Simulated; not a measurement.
# TlCl: a phonon dispersion with imaginary modes

TlCl (space group Fm3̄m, No. 225), a = 6.197 Å. The plot shows phonons computed with LDA by density-functional perturbation theory on 4 × 4 × 4 wavevectors, at the computed lattice constants.

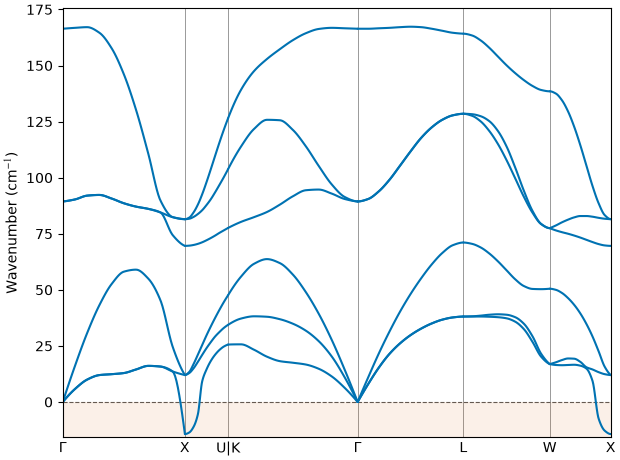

What lies below zero in the plot are imaginary frequencies. One branch dips below zero; the softest mode has 14.3i cm⁻¹, at X. A static lattice of this kind isn't a minimum of the energy with LDA: displacing the atoms along the softest mode lowers it. In it Cl has 55 % of the kinetic energy. So small an imaginary frequency can change sign with the volume or the settings.

This is not the usual form of TlCl, which has the space group Pm3̄m.

Cost of the run (DFPT phonons, LDA, TlCl, 2 atoms, k-mesh 8×8×8, cutoff 420 eV, q-mesh 4×4×4): 3 min of wall time on 2 threads of Arm Neoverse V2, shared host.
